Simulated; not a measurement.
# Cl: a trial structure relaxed

Where does Cl go from the start given, structure reported for this formula (Cmce, No. 64)?

Computed with an electronic-structure code (DFT PBEsol, scalar-relativistic, plane waves, PAW, unless a step's input says otherwise).

### Step 1. The structure to begin with

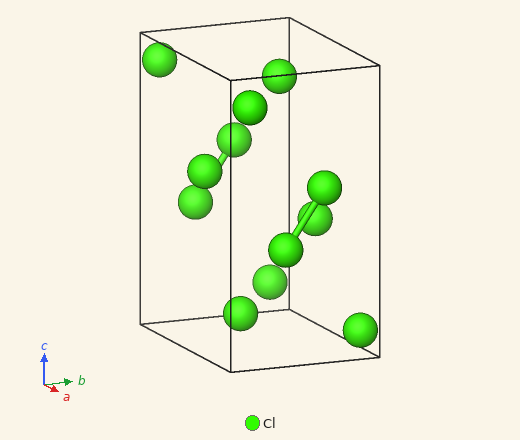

Start, viewed slightly off an axis; chlorine green. The cell drawn here is the conventional one.

Structure file:

```cif
data_structure
_symmetry_space_group_name_H-M 'Cmce'
_symmetry_Int_Tables_number 64
_cell_length_a 6.2400
_cell_length_b 4.4800
_cell_length_c 8.2600
_cell_angle_alpha 90.000
_cell_angle_beta 90.000
_cell_angle_gamma 90.000
_cell_volume 230.91
loop_
_atom_site_label
_atom_site_type_symbol
_atom_site_symmetry_multiplicity
_atom_site_Wyckoff_symbol
_atom_site_fract_x
_atom_site_fract_y
_atom_site_fract_z
_atom_site_occupancy
Cl1 Cl 8 f 0.50000 0.37000 0.10000 1
```

### Step 2. A first look at the start

File input.yaml:

```yaml
crystal:
  lattice:
    - [3.12, -2.24, 0.0]
    - [3.12, 2.24, 0.0]
    - [0.0, 0.0, 8.26]
  atoms:
    - { symbol: Cl, position: [0.13, 0.87, 0.1] }
    - { symbol: Cl, position: [0.63, 0.37, 0.4] }
    - { symbol: Cl, position: [0.87, 0.13, 0.9] }
    - { symbol: Cl, position: [0.37, 0.63, 0.6] }
basis:
  ecutwfc: 420
kpoints:
  mp_grid: { grid: [6, 6, 2] }
hamiltonian:
  xc: pbesol
scf:
  occupations: { method: gaussian, width: 0.1 }
  lower_state_search: "off"
output:
  forces: true
  stress: true
  eigenvalues: true
```

Output, shortened:

```text
[...]
SCF converged after 6 iterations
Free energy (F): -4243.134339 eV
[...]
E sigma→0 (E₀):  -4243.134339 eV
Fermi energy:    1.635224 eV
[...]
--- Forces (eV/Å), atoms counted from 1 ---
  atom   1  Cl     0.00000000     0.21662721    -0.12862893
  atom   2  Cl     0.00000000     0.21662721     0.12862893
  atom   3  Cl     0.00000000    -0.21662721     0.12862893
  atom   4  Cl     0.00000000    -0.21662721    -0.12862893
[...]
--- Stress (GPa, compression-positive) ---
        0.261426       0.000000       0.000000
        0.000000      -1.255516       0.000000
        0.000000       0.000000      -2.049927
  P = ⅓ Tr σ = -1.0147 GPa (-10.147 kbar)
--- Band table (eV; the first three rows and the last of 26) ---
  k-point 0: bands = ["-16.1357", "-15.9333", "-12.1597", "-11.6130", "-4.8902", "-4.0548", "-2.1685", "-2.0355", "-1.6776", "-1.6635", "-0.2636", "0.0224", "0.3030", "0.4004", "2.8249", "3.4372", "7.2007", "7.7973"]
[...]
```

It took 2.2 s on 1 thread of an x86-64 CPU, shared host; peak memory 0.43 GiB.

From the probe: pressure -1.0 GPa, largest force 0.25 eV/Å, gap on this mesh 2.38 eV. By this gap the next run takes a mesh of 8×8×4 and a smearing of 0.02 eV.

### Step 3. Full relaxation

Edit input.yaml of step 2 so:

```diff
@@ -13,3 +13,3 @@
 kpoints:
-  mp_grid: { grid: [6, 6, 2] }
+  mp_grid: { grid: [8, 8, 4] }
 hamiltonian:
@@ -17,4 +17,3 @@
 scf:
-  occupations: { method: gaussian, width: 0.1 }
-  lower_state_search: "off"
+  occupations: { method: gaussian, width: 0.02 }
 output:
@@ -23 +22,6 @@
   eigenvalues: true
+relax:
+  adjacent_minimum: "off"
+  f_tol: 0.01
+  max_steps: 80
+  cell: { stress_tol: 0.05 }
```

Output:

```text
Warning: RAYON_NUM_THREADS=1 ignored (pool sized by the plan → 1); use --threads N
Engine: dft, x86_64-unknown-linux-gnu
Pseudopotentials: kind: paw
Pseudopotential: Cl, paw, valence charge 7, recommended cutoff 420 eV (normal), Cl.paw
Functional definition: PBEsol
  exchange = pbesol_x
  correlation = pbesol_c
Crystal: 4 atoms, lattice volume = 115.455 Å³
Basis set: ecut = 420 eV, 2287 PW (Γ), exchange–correlation on 54×54×120 points (8 copies of the dense FFT grid, shifted against one another)
Bands: 18, of which v1, the nominal top of the filled ones, is band 14 counted from 1 (13 counted from 0)
Symmetry: 8 space group operations
Space group: Cmce (ITA 64), of the structure as read, at distance tolerance 4.9e-5 Å
k-points: 63 of 256
Non-local potential: Cl, projectors of the file, l = 0: 2, l = 1: 2, l = 2: 2
PAW form: soft (Blöchl's): semilocal exchange-correlation on the pseudo side does not see the compensation charge
PAW frozen core: Cl, regenerated for the run's functional, and the local potential with it (the file was generated under x = pbe(κ = 0.804, μ = 0.2195149727645171), c = pbe(β = 0.06672455060314922))
PAW one-centre angular grid: Cl, 110 points (default); XC on 64 Gauss nodes
Initial density: superposition of atomic densities (neutral atoms: chi_scale 0, normalization atom), corrected by the library's trained network
Initial wavefunctions: pseudopotential atomic-orbital guess
Functional: x = pbesol(κ = 0.804, μ = 0.12345679012345678), c = pbesol(β = 0.046)
SCF iter   1: F=—  HF=-4243.135100 eV  |F-HF|=—  |Δ(HF+E_count)|=         —  Δρ=3.44e-3  dr2=1.31e-2  ethr=1.77e-3  ⟨swp⟩=6.5  Hψ=6259  notcnv=0
preconditioner: auto → Resta (q_TF=auto, 2.155 Å⁻¹)  ε∞=3.6  [insulator: Δε(μ)=2.368 eV  Ē_g=11.234 eV  σ=0.020 eV  W_gap=1.00  n_scr=22 (ndim 8)  ℏωp=18.3 eV  f_vac=0.019  D(μ)=0.00/eV (n_scr^D=0)  ε∞_Penn≈3.6]
SCF iter   2: F=—  HF=-4243.134409 eV  |F-HF|=—  |Δ(HF+E_count)|=   6.91e-4  Δρ=1.74e-3  dr2=3.12e-3  ethr=4.68e-5  ⟨swp⟩=2.0  Hψ=2716  notcnv=0
SCF iter   3: F=—  HF=-4243.134402 eV  |F-HF|=—  |Δ(HF+E_count)|=   6.32e-6  Δρ=3.09e-4  dr2=1.09e-4  ethr=1.12e-5  ⟨swp⟩=3.0  Hψ=2250  notcnv=0
SCF iter   4: F=—  HF=-4243.134448 eV  |F-HF|=—  |Δ(HF+E_count)|=   4.62e-5  Δρ=1.10e-4  dr2=1.24e-5  ethr=3.90e-7  ⟨swp⟩=2.9  Hψ=1757  notcnv=0
SCF iter   5: F=—  HF=-4243.134465 eV  |F-HF|=—  |Δ(HF+E_count)|=   1.63e-5  Δρ=1.96e-5  dr2=4.79e-7  ethr=4.43e-8  ⟨swp⟩=2.0  Hψ=1763  notcnv=0
SCF iter   6: F=-4243.134466 eV  HF=-4243.134466 eV  |F-HF|=8.15e-8  |Δ(HF+E_count)|=   1.41e-6  Δρ=5.37e-6  dr2=2.66e-8  ethr=3.57e-10  ⟨swp⟩=6.8  Hψ=5677  notcnv=0
SCF 1 converged in 6 iterations: F = -4243.134466 eV  dr2 = 2.66e-8
relax step   1: F+E_penalty+E_count = -4243.13446627 eV  Δ(F+E_penalty+E_count) = +0.000e0 eV  max|allowed force component| = 2.168e-1 eV/Å  Δτ_max = 0.0000 Å  P = -1.016 GPa  Ω = 115.455 Å³  (6 SCF iters, dr2 threshold 1.00e-7 eV, accepted)
Crystal: 4 atoms, lattice volume = 109.712 Å³
Basis set: ecut = 420 eV, 2163 PW (Γ), exchange–correlation on 54×54×120 points (8 copies of the dense FFT grid, shifted against one another)
Initial density: handed on by an earlier stage of this run
Initial wavefunctions: those handed on with the density
iter 1 solved again at ethr=1.77e-4 eV; its pass at ethr=3.10e-3 eV (dr2=4.95e-2 eV) is discarded
SCF iter   1: F=—  HF=-4243.205822 eV  |F-HF|=—  |Δ(HF+E_count)|=         —  Δρ=1.02e-2  dr2=4.82e-2  ethr=1.77e-4  ⟨swp⟩=1.6  Hψ=7401  notcnv=0
preconditioner: auto → Resta (q_TF=auto, 2.173 Å⁻¹)  ε∞=3.7  [insulator: Δε(μ)=2.476 eV  Ē_g=11.395 eV  σ=0.020 eV  W_gap=1.00  n_scr=22 (ndim 8)  ℏωp=18.8 eV  f_vac=0.003  D(μ)=0.00/eV (n_scr^D=0)  ε∞_Penn≈3.7]
SCF iter   2: F=—  HF=-4243.193504 eV  |F-HF|=—  |Δ(HF+E_count)|=   1.23e-2  Δρ=4.88e-3  dr2=1.06e-2  ethr=1.72e-4  ⟨swp⟩=3.0  Hψ=1876  notcnv=0
SCF iter   3: F=—  HF=-4243.191166 eV  |F-HF|=—  |Δ(HF+E_count)|=   2.34e-3  Δρ=5.43e-4  dr2=2.13e-4  ethr=3.78e-5  ⟨swp⟩=3.0  Hψ=2139  notcnv=0
SCF iter   4: F=—  HF=-4243.191264 eV  |F-HF|=—  |Δ(HF+E_count)|=   9.77e-5  Δρ=1.19e-4  dr2=1.24e-5  ethr=7.62e-7  ⟨swp⟩=2.0  Hψ=1960  notcnv=0
SCF iter   5: F=—  HF=-4243.191281 eV  |F-HF|=—  |Δ(HF+E_count)|=   1.76e-5  Δρ=2.26e-5  dr2=7.35e-7  ethr=4.44e-8  ⟨swp⟩=2.1  Hψ=1686  notcnv=0
SCF iter   6: F=-4243.191283 eV  HF=-4243.191283 eV  |F-HF|=6.06e-8  |Δ(HF+E_count)|=   1.42e-6  Δρ=5.05e-6  dr2=2.93e-8  ethr=1.43e-9  ⟨swp⟩=5.7  Hψ=5323  notcnv=0
SCF 2 converged in 6 iterations: F = -4243.191283 eV  dr2 = 2.93e-8
relax step   2: F+E_penalty+E_count = -4243.19128280 eV  Δ(F+E_penalty+E_count) = -5.682e-2 eV  max|allowed force component| = 1.266e-1 eV/Å  Δτ_max = 0.0623 Å  P = -0.103 GPa  Ω = 109.712 Å³  energy of the carried Pulay correction = +8.165e-5 eV  (6 SCF iters, dr2 threshold 4.00e-7 eV, accepted)
Crystal: 4 atoms, lattice volume = 101.552 Å³
Basis set: ecut = 420 eV, 1997 PW (Γ), exchange–correlation on 54×54×120 points (8 copies of the dense FFT grid, shifted against one another)
iter 1 solved again at ethr=2.31e-4 eV; its pass at ethr=3.10e-3 eV (dr2=6.47e-2 eV) is discarded
SCF iter   1: F=—  HF=-4243.210047 eV  |F-HF|=—  |Δ(HF+E_count)|=         —  Δρ=1.22e-2  dr2=6.47e-2  ethr=2.31e-4  ⟨swp⟩=1.0  Hψ=7976  notcnv=0
preconditioner: auto → Resta (q_TF=auto, 2.201 Å⁻¹)  ε∞=3.9  [insulator: Δε(μ)=2.360 eV  Ē_g=11.498 eV  σ=0.020 eV  W_gap=1.00  n_scr=22 (ndim 8)  ℏωp=19.5 eV  f_vac=0.000  D(μ)=0.00/eV (n_scr^D=0)  ε∞_Penn≈3.9]
SCF iter   2: F=—  HF=-4243.192544 eV  |F-HF|=—  |Δ(HF+E_count)|=   1.75e-2  Δρ=5.49e-3  dr2=1.13e-2  ethr=2.31e-4  ⟨swp⟩=3.0  Hψ=1922  notcnv=0
SCF iter   3: F=—  HF=-4243.189992 eV  |F-HF|=—  |Δ(HF+E_count)|=   2.55e-3  Δρ=8.52e-4  dr2=3.92e-4  ethr=4.04e-5  ⟨swp⟩=3.0  Hψ=2143  notcnv=0
SCF iter   4: F=—  HF=-4243.190078 eV  |F-HF|=—  |Δ(HF+E_count)|=   8.53e-5  Δρ=1.16e-4  dr2=1.12e-5  ethr=1.40e-6  ⟨swp⟩=2.0  Hψ=1951  notcnv=0
SCF iter   5: F=—  HF=-4243.190093 eV  |F-HF|=—  |Δ(HF+E_count)|=   1.49e-5  Δρ=2.20e-5  dr2=6.02e-7  ethr=3.98e-8  ⟨swp⟩=2.2  Hψ=1742  notcnv=0
SCF iter   6: F=-4243.190094 eV  HF=-4243.190094 eV  |F-HF|=4.13e-8  |Δ(HF+E_count)|=   1.12e-6  Δρ=4.54e-6  dr2=2.15e-8  ethr=1.43e-9  ⟨swp⟩=5.5  Hψ=5253  notcnv=0
SCF 3 converged in 6 iterations: F = -4243.190094 eV  dr2 = 2.15e-8
relax step   3: F+E_penalty+E_count = -4243.19009381 eV  Δ(F+E_penalty+E_count) = +1.189e-3 eV  max|allowed force component| = 2.286e-1 eV/Å  Δτ_max = 0.0685 Å  P = +1.199 GPa  Ω = 101.552 Å³  energy of the carried Pulay correction = +2.051e-4 eV  (6 SCF iters, dr2 threshold 4.00e-7 eV, rejected (line search))
[... from here on, the SCF cycles and remarks between the steps are left out ...]
relax step   4: F+E_penalty+E_count = -4243.21295777 eV  Δ(F+E_penalty+E_count) = -2.167e-2 eV  max|allowed force component| = 2.685e-2 eV/Å  Δτ_max = 0.0236 Å  P = -0.161 GPa  Ω = 106.924 Å³  energy of the carried Pulay correction = +1.228e-4 eV  (8 SCF iters, accepted)
relax step   5: F+E_penalty+E_count = -4243.22680017 eV  Δ(F+E_penalty+E_count) = -1.384e-2 eV  max|allowed force component| = 3.205e-2 eV/Å  Δτ_max = 0.0266 Å  P = -0.031 GPa  Ω = 104.779 Å³  energy of the carried Pulay correction = +1.552e-4 eV  (6 SCF iters, dr2 threshold 4.00e-7 eV, accepted)
relax step   6: F+E_penalty+E_count = -4243.23887715 eV  Δ(F+E_penalty+E_count) = -1.208e-2 eV  max|allowed force component| = 2.231e-2 eV/Å  Δτ_max = 0.0132 Å  P = +0.164 GPa  Ω = 103.157 Å³  energy of the carried Pulay correction = +1.801e-4 eV  (6 SCF iters, dr2 threshold 4.00e-7 eV, accepted)
relax step   7: F+E_penalty+E_count = -4243.24313368 eV  Δ(F+E_penalty+E_count) = -4.257e-3 eV  max|allowed force component| = 1.260e-1 eV/Å  Δτ_max = 0.0314 Å  P = -0.251 GPa  Ω = 105.084 Å³  energy of the carried Pulay correction = +1.505e-4 eV  (6 SCF iters, dr2 threshold 2.24e-7 eV, accepted)
relax step   8: F+E_penalty+E_count = -4243.24505149 eV  Δ(F+E_penalty+E_count) = -1.918e-3 eV  max|allowed force component| = 6.756e-2 eV/Å  Δτ_max = 0.0086 Å  P = +0.313 GPa  Ω = 105.131 Å³  energy of the carried Pulay correction = +1.498e-4 eV  (6 SCF iters, dr2 threshold 4.00e-7 eV, accepted)
relax step   9: F+E_penalty+E_count = -4243.24616622 eV  Δ(F+E_penalty+E_count) = -1.115e-3 eV  max|allowed force component| = 8.124e-3 eV/Å  Δτ_max = 0.0083 Å  P = -0.031 GPa  Ω = 106.854 Å³  energy of the carried Pulay correction = +1.238e-4 eV  (6 SCF iters, dr2 threshold 4.00e-7 eV, accepted)
relax step  10: F+E_penalty+E_count = -4243.24624688 eV  Δ(F+E_penalty+E_count) = -8.066e-5 eV  max|allowed force component| = 2.540e-3 eV/Å  Δτ_max = 0.0031 Å  P = -0.007 GPa  Ω = 106.946 Å³  energy of the carried Pulay correction = +1.225e-4 eV  (6 SCF iters, dr2 threshold 1.36e-8 eV, accepted)
relax step  11: F+E_penalty+E_count = -4243.24627064 eV  Δ(F+E_penalty+E_count) = -2.376e-5 eV  max|allowed force component| = 4.259e-3 eV/Å  Δτ_max = 0.0009 Å  P = +0.001 GPa  Ω = 106.749 Å³  energy of the carried Pulay correction = +1.254e-4 eV  (6 SCF iters, accepted)
Basis set: ecut = 420 eV, 2107 PW (Γ), exchange–correlation on 54×54×108 points (8 copies of the dense FFT grid, shifted against one another)
Initial wavefunctions: pseudopotential atomic-orbital guess (no wavefunctions were taken with the density)
iter 1 solved again at ethr=4.30e-7 eV; its pass at ethr=3.10e-3 eV (dr2=1.20e-4 eV) is discarded
SCF iter   1: F=—  HF=-4243.246860 eV  |F-HF|=—  |Δ(HF+E_count)|=         —  Δρ=1.31e-4  dr2=1.75e-6  ethr=4.30e-7  ⟨swp⟩=3.0  Hψ=9652  notcnv=0
preconditioner: auto → Resta (q_TF=auto, 2.183 Å⁻¹)  ε∞=3.8  [insulator: Δε(μ)=2.015 eV  Ē_g=11.346 eV  σ=0.020 eV  W_gap=1.00  n_scr=22 (ndim 8)  ℏωp=19.0 eV  f_vac=0.004  D(μ)=0.00/eV (n_scr^D=0)  ε∞_Penn≈3.8]
SCF iter   2: F=—  HF=-4243.246926 eV  |F-HF|=—  |Δ(HF+E_count)|=   6.62e-5  Δρ=6.81e-5  dr2=4.70e-7  ethr=6.26e-9  ⟨swp⟩=2.3  Hψ=1776  notcnv=0
SCF iter   3: F=—  HF=-4243.246945 eV  |F-HF|=—  |Δ(HF+E_count)|=   1.91e-5  Δρ=1.27e-6  dr2=5.97e-10  ethr=1.68e-9  ⟨swp⟩=2.5  Hψ=1995  notcnv=0
SCF iter   4: F=—  HF=-4243.246945 eV  |F-HF|=—  |Δ(HF+E_count)|=   3.38e-9  Δρ=2.98e-7  dr2=6.65e-11  ethr=2.13e-12  ⟨swp⟩=2.1  Hψ=1978  notcnv=0
iter 5 did not close the SCF: its close was put off for the readings that it lacked (scf_convergence_deferred on its scf_iter line)
SCF iter   5: F=-4243.246945 eV  HF=-4243.246945 eV  |F-HF|=8.19e-12  |Δ(HF+E_count)|=  1.33e-10  Δρ=6.01e-8  dr2=5.12e-12  ethr=1.00e-12  ⟨swp⟩=1.8  Hψ=1517  notcnv=0
SCF iter   6: F=-4243.246945 eV  HF=-4243.246945 eV  |F-HF|=9.09e-13  |Δ(HF+E_count)|=  8.19e-12  Δρ=1.58e-8  dr2=4.55e-13  ethr=1.00e-12  ⟨swp⟩=2.9  Hψ=3541  notcnv=0
SCF 12 converged in 6 iterations: F = -4243.246945 eV  dr2 = 4.55e-13
relax step  12: F+E_penalty+E_count = -4243.24694524 eV  Δ(F+E_penalty+E_count) = -6.746e-4 eV  max|allowed force component| = 4.282e-3 eV/Å  Δτ_max = 0.0000 Å  P = +0.016 GPa  Ω = 106.749 Å³  stress off target by 4.27e-2 GPa  SCF on the basis re-selected at this cell (its energy is not comparable with the rows above)  (6 SCF iters)
basis re-selected at this cell: Δ(F+E_penalty+E_count) = -6.746e-4 eV, ΔP = +0.015 GPa vs the last step (what re-selecting the basis moved, of the pressure what is left beyond the Pulay correction that the steps carried, after the strain that the cell walked since its last selection, with what the two solves' SCF thresholds leave and, on support functions, any second-order correction that the steps lacked; it is no measure of the basis error at this ecutwfc). The dense FFT grid was sized anew with the basis: this SCF ran on 27×27×54 points, the steps before it on 27×27×60, so part of this shift can come from that change (see relax.cell in the input reference). This SCF's stress stands 4.27e-2 GPa from its target on what of the cell is left free (relax.cell.stress_tol is 5.00e-2 GPa) and its largest allowed force component is 4.28e-3 eV/Å (relax.f_tol is 1.00e-2 eV/Å): within both
SCF converged after 6 iterations
Free energy (F): -4243.246945 eV
Harris-Foulkes:  -4243.246945 eV  (|F-HF|=9.09e-13)
Internal energy: -4243.246945 eV  (E = F + TS)
E sigma→0 (E₀):  -4243.246945 eV
Fermi energy:    2.308926 eV
--- Per-component energies (eV) ---
  E_band       = -132.414175
  E_kinetic    = 637.371889
  E_local      = -1066.404753  (includes V_loc(G=0)·N_el)
  E_nonlocal   = 116.568030
  E_hartree    = 323.823544
  E_xc         = -419.889214
  E_vxc        = -480.055208  (∫ρ·V_xc dr)
  E_paw        = -2565.571544  (= ΣΔE_a)
  E_vpaw       = 12.458407  (= ΣTr[D̂ρ^β])
  E_aug_tail   = 0.000384  (compensation charges beyond the density's cutoff)
  E_ewald      = -1269.459010
  E_core_change = 0.313728  (= ΣΔE_core)
  E_smearing   = -0.000000  (= −TS)
  E_closure    = -0.000000  (closes the sum)
  Σ components = -4243.246945   (vs F -4243.246945, Δ=0.00e0)
--- Forces (eV/Å), atoms counted from 1 ---
  atom   1  Cl     0.00000000     0.00348485    -0.00428210
  atom   2  Cl     0.00000000     0.00348485     0.00428210
  atom   3  Cl    -0.00000000    -0.00348485     0.00428210
  atom   4  Cl    -0.00000000    -0.00348485    -0.00428210
  max |Σ_I F_I| component: 3.47e-18 eV/Å
--- Stress (GPa, compression-positive) ---
        0.042727       0.000000       0.000000
        0.000000       0.015871       0.000000
        0.000000       0.000000      -0.010335
  P = ⅓ Tr σ = 0.0161 GPa (0.161 kbar)
--- Band table (eV; the first three rows and the last of 63) ---
  k-point 0: bands = ["-15.6171", "-15.1542", "-12.0016", "-10.7624", "-4.7069", "-2.9945", "-1.4228", "-1.3942", "-1.1942", "-1.0623", "0.0927", "0.8203", "0.8310", "1.3014", "3.3164", "4.3120", "7.6733", "8.1081"]
  k-point 1: bands = ["-15.5604", "-15.2364", "-11.8222", "-10.9534", "-4.4752", "-3.3033", "-1.3528", "-1.3165", "-1.1201", "-1.0480", "0.0601", "0.6490", "0.9090", "1.2397", "3.4249", "4.1189", "7.8400", "8.2078"]
  k-point 2: bands = ["-15.4107", "-15.4107", "-11.3935", "-11.3935", "-3.9166", "-3.9166", "-1.2444", "-1.2444", "-1.0821", "-1.0821", "0.2677", "0.2677", "1.0822", "1.0822", "3.7324", "3.7324", "8.1406", "8.1406"]
  k-point 62: bands = ["-15.2629", "-15.2629", "-11.2872", "-11.2872", "-3.8738", "-3.8738", "-2.6077", "-2.6077", "-1.2631", "-1.2631", "0.2010", "0.2010", "0.4266", "0.4266", "3.7137", "3.7137", "10.0518", "10.0518"]
--- Relaxed structure (11 steps of the walk, 10 accepted, 1 SCFs on fresh bases) ---
  F+E_penalty+E_count = -4243.24694524 eV   max|allowed force component| = 4.282e-3 eV/Å   (the final SCF, on the basis selected at the relaxed cell)
  cell:  # Å, volume = 106.7495 Å³
    - [3.44148461276431, -1.938462341986299, 0.0]
    - [3.44148461276431, 1.938462341986299, 0.0]
    - [0.0, 0.0, 8.000783680344043]
  atoms:
    - { symbol: Cl, position: [0.12687473779528347, 0.8731252622047164, 0.11124767182671189] }
    - { symbol: Cl, position: [0.6268747377952835, 0.3731252622047164, 0.38875232817328814] }
    - { symbol: Cl, position: [0.8731252622047164, 0.12687473779528347, 0.8887523281732882] }
    - { symbol: Cl, position: [0.3731252622047164, 0.6268747377952835, 0.6112476718267118] }
```

Wall time 72 s (1 thread of an x86-64 CPU, shared host); peak memory 0.5 GiB.

The steps of the relaxation:

| step | E - E(step 1) (eV/cell) | largest force component (eV/Å) | pressure (GPa) | volume (Å³) |
| --- | --- | --- | --- | --- |
| 1 | 0.0000 | 0.2168 | -1.02 | 115.45 |
| 2 | -0.0568 | 0.1266 | -0.10 | 109.71 |
| 3 | -0.0556 | 0.2286 | 1.20 | 101.55 |
| 4 | -0.0785 | 0.0269 | -0.16 | 106.92 |
| 5 | -0.0923 | 0.0321 | -0.03 | 104.78 |
| 6 | -0.1044 | 0.0223 | 0.16 | 103.16 |
| 7 | -0.1087 | 0.1260 | -0.25 | 105.08 |
| 8 | -0.1106 | 0.0676 | 0.31 | 105.13 |
| 9 | -0.1117 | 0.0081 | -0.03 | 106.85 |
| 10 | -0.1118 | 0.0025 | -0.01 | 106.95 |
| 11 | -0.1118 | 0.0043 | 0.00 | 106.75 |
| 12 | -0.1125 | 0.0043 | 0.02 | 106.75 |

Step 1 is the start. Step 12 repeats the geometry before it on a plane-wave basis chosen anew for that cell, so its energy need not be comparable with the rows above. The walk judges its steps with a correction for the finite basis (Pulay term) that this column leaves out, so accepted steps can climb here and lower ones be refused.

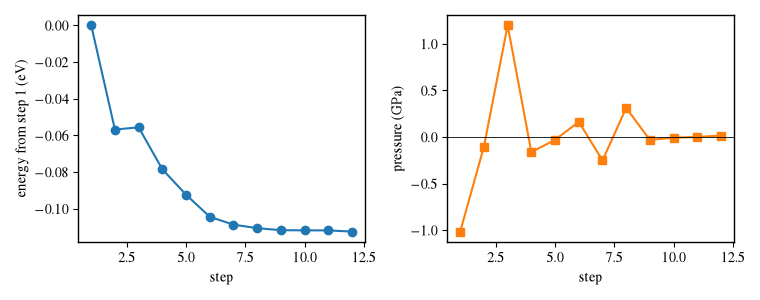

Energy and pressure along the relaxation.

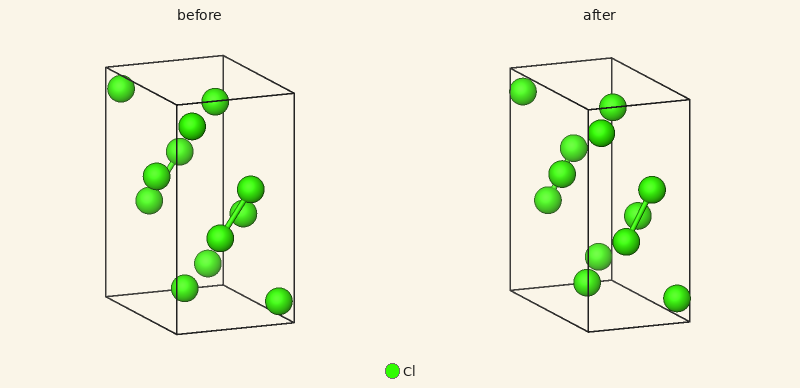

Before and after, at one scale.

Lengths and angles in the start's conventional setting:

|  | before | after | change |
| --- | --- | --- | --- |
| a (Å) | 6.240 | 6.883 | +10.3 % |
| b (Å) | 4.480 | 3.877 | -13.5 % |
| c (Å) | 8.260 | 8.001 | -3.1 % |
| volume (Å³/atom) | 28.86 | 26.69 | -7.5 % |
| shortest distance (Å) | 2.021 | 2.034 | +0.6 % |
| space group (0.01 Å) | Cmce | Cmce | same |

The run keeps the 8 symmetry operations of the start, so it could not have lowered the symmetry.

(Part 1 of 2 ends here.)
